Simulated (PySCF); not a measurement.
# PBE0/def2-TZVPPD run of GaF (SMILES [F][Ga])

What is the vertical ionisation energy of GaF at PBE0/def2-TZVPPD? 

Program for the calculation: PySCF 2.14.0.

1 further run of the same task is left out (set aside as unsound or not needed).

**1. Starting point**

The species is GaF (2 atoms), meant as a singlet with charge 0. SMILES: `[F][Ga]`. Geometry: a GFN2-xTB relaxation, a rough one for these elements and not checked as a minimum.

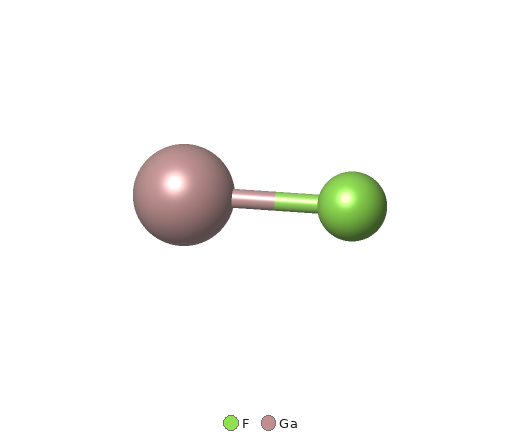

Viewed from a chosen angle; fluorine green, gallium pink.

**2. The energy at PBE0/def2-TZVPPD**

Input file job.py:

```python
from pyscf import gto, dft

system = gto.Mole()
system.atom = 'F 0.000000 0.000000 0.000000; Ga 0.000000 0.000000 1.799150'
system.max_memory = 1860
system.verbose = 3
system.basis = 'def2-tzvppd'
system.build()

mf = dft.RKS(system)
mf.xc = 'pbe0'
mf.conv_tol = 1e-10
mf.grids.level = 5
mf.kernel()
if not mf.converged:
    mf = mf.newton().run(mf.mo_coeff, mf.mo_occ)

e_final = mf.e_tot
print('E = %.10f Eh' % e_final)
```

Launch:

```bash
$ OMP_NUM_THREADS=1 python job.py
```

Output:

```text
converged SCF energy = -2024.44857179125
E = -2024.4485717913 Eh
```

It took 6.9 s on 1 thread of Arm Neoverse V2, shared host; peak memory 0.44 GiB.

**3. The doublet cation at the same level**

Input file run.py:

```python
from pyscf import gto, dft

system = gto.Mole()
system.atom = '''
F      0.000000     0.000000     0.000000
Ga     0.000000     0.000000     3.399901
'''
system.charge = 1
system.spin = 1
system.unit = 'bohr'
system.verbose = 4
system.max_memory = 1860
system.basis = 'def2-tzvppd'
system.build()

myscf = dft.UKS(system, xc='pbe0')
myscf.grids.level = 5
myscf.conv_tol = 1e-10
myscf.kernel()
if not myscf.converged:
    myscf = myscf.newton().run(myscf.mo_coeff, myscf.mo_occ)

e_tot = myscf.e_tot
print('Final energy', e_tot)
```

Launch:

```bash
$ OMP_NUM_THREADS=1 python run.py
```

Output:

```text
PySCF version 2.14.0

[INPUT] num. atoms = 2
[INPUT] num. electrons = 39
[INPUT] charge = 1
[INPUT] spin (= nelec alpha-beta = 2S) = 1
[INPUT] symmetry False subgroup None
[INPUT] Mole.unit = bohr
[INPUT] Symbol           X                Y                Z      unit          X                Y                Z       unit  Magmom
[INPUT]  1 F      0.000000000000   0.000000000000   0.000000000000 AA    0.000000000000   0.000000000000   0.000000000000 Bohr   0.0
[INPUT]  2 Ga     0.000000000000   0.000000000000   1.799150128584 AA    0.000000000000   0.000000000000   3.399901000000 Bohr   0.0

nuclear repulsion = 82.0612129588479
number of shells = 32
number of NR pGTOs = 161
number of NR cGTOs = 94
basis = def2-tzvppd
ecp = {}

******** <class 'pyscf.dft.uks.UKS'> ********
method = UKS
initial guess = minao
damping factor = 0
level_shift factor = 0
DIIS = <class 'pyscf.scf.diis.CDIIS'>
diis_start_cycle = 1
diis_space = 8
diis_damp = 0
SCF conv_tol = 1e-10
SCF conv_tol_grad = None
SCF max_cycles = 50
direct_scf = True
direct_scf_tol = 1e-13
number electrons alpha = 20  beta = 19
XC library pyscf.dft.libxc version 7.0.0
    S. Lehtola, C. Steigemann, M. J.T. Oliveira, and M. A.L. Marques.,  SoftwareX 7, 1–5 (2018)
XC functionals = pbe0
radial grids:
    Treutler-Ahlrichs [JCP 102, 346 (1995); DOI:10.1063/1.469408] (M4) radial grids

becke partition: Becke, JCP 88, 2547 (1988); DOI:10.1063/1.454033
pruning grids: <function nwchem_prune>
grids dens level: 5
symmetrized grids: False
atomic radii adjust function: <function treutler_atomic_radii_adjust>
small_rho_cutoff = 0
Set gradient conv threshold to 1e-05
tot grids = 89160
init E= -2023.82764032181
[... the frontier-level lines of each cycle are left out ...]

cycle= 1 E= -2023.90921003669  delta_E= -0.0816  |g|= 0.697  |ddm|= 1.01
cycle= 2 E= -2022.38786341456  delta_E= 1.52  |g|= 2.18  |ddm|= 1.66
cycle= 3 E= -2024.04037015001  delta_E= -1.65  |g|= 0.332  |ddm|= 1.25
cycle= 4 E= -2024.05888943223  delta_E= -0.0185  |g|= 0.138  |ddm|= 0.226
cycle= 5 E= -2024.06415528282  delta_E= -0.00527  |g|= 0.035  |ddm|= 0.0489
cycle= 6 E= -2024.06470800472  delta_E= -0.000553  |g|= 0.00434  |ddm|= 0.0241
cycle= 7 E= -2024.06473031887  delta_E= -2.23e-05  |g|= 0.0013  |ddm|= 0.00792
cycle= 8 E= -2024.06473340836  delta_E= -3.09e-06  |g|= 0.000685  |ddm|= 0.004
cycle= 9 E= -2024.0647338033  delta_E= -3.95e-07  |g|= 0.000243  |ddm|= 0.0013
cycle= 10 E= -2024.06473383624  delta_E= -3.29e-08  |g|= 2.2e-05  |ddm|= 0.000331
cycle= 11 E= -2024.06473383652  delta_E= -2.88e-10  |g|= 4.06e-06  |ddm|= 4.06e-05
cycle= 12 E= -2024.06473383654  delta_E= -1.18e-11  |g|= 1.39e-06  |ddm|= 5.18e-06
Extra cycle  E= -2024.06473383653  delta_E= 4.55e-12  |g|= 2.84e-06  |ddm|= 2.35e-06
converged SCF energy = -2024.06473383653  <S^2> = 0.75593977  2S+1 = 2.005931
Final energy -2024.0647338365316
```

Run time: 14 s. Hardware: 1 thread of Arm Neoverse V2, shared host; peak memory 0.45 GiB.

**4. Outcome**

At PBE0/def2-TZVPPD:

| quantity | value |
| --- | --- |
| singlet GaF: total energy | -2024.44857 Eh |
| singlet GaF: dipole moment | 2.39 D |
| singlet GaF: HOMO energy | -7.87 eV |
| singlet GaF: LUMO energy | -1.45 eV |
| singlet GaF: HOMO–LUMO gap | 6.42 eV |
| doublet cation: total energy | -2024.06473 Eh |
| doublet cation: HOMO energy (highest over α and β) | -16.75 eV |
| doublet cation: LUMO energy (lowest over α and β) | -13.04 eV |
| doublet cation: ⟨S²⟩ | 0.756 |
| vertical ionisation energy (to the doublet cation) | 10.445 eV |

What this shows: The vertical ionisation energy comes to 10.44 eV (241 kcal/mol). The negative HOMO energy of the first species, 7.87 eV, lies 2.57 eV below that difference.
